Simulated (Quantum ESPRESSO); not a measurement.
# Band structure of ZrO₂

ZrO₂ (space group Fm3̄m, No. 225), with a = 5.070 Å. These bands were calculated in Quantum ESPRESSO with the LDA functional (a plane-wave cutoff of 544 eV and 10 × 10 × 10 k-points). Zero is the top of the valence band.

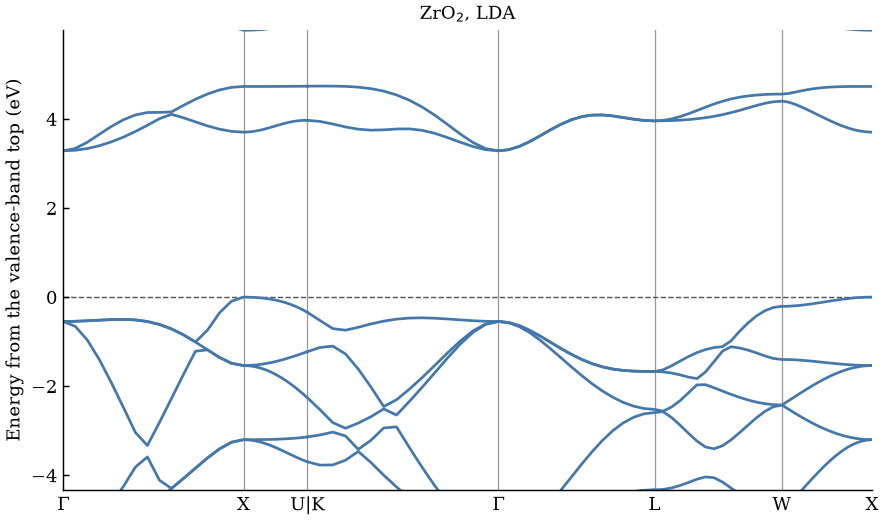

## Exercises

1. Where on the path does the valence band peak?
2. Where is the bottom of the conduction band?
3. Is the gap on this path direct, and how large is it?

## Answers

1. At X.
2. At Γ.
3. Indirect, 3.28 eV; the smallest vertical gap is 3.70 eV.

LDA as a rule gives too small a gap, so the measured one is probably larger. Pure ZrO₂ takes this form only at high temperature.

Wall times in the study that this comes from, which may hold more runs than are used here (Quantum ESPRESSO's pw.x, LDA, ZrO2, 3 atoms, cutoff 544.2 eV), all on 2 MPI ranks of Arm Neoverse V1, shared host:

| run | k-mesh | wall time |
| --- | --- | --- |
| SCF | 10×10×10 | 9.2 s |
| bands at fixed density | – | 12 s |

Each time is that of one step. Some steps read the files of earlier runs, which need not all be listed here.

[This study's Quantum ESPRESSO runs used version 7.5.]
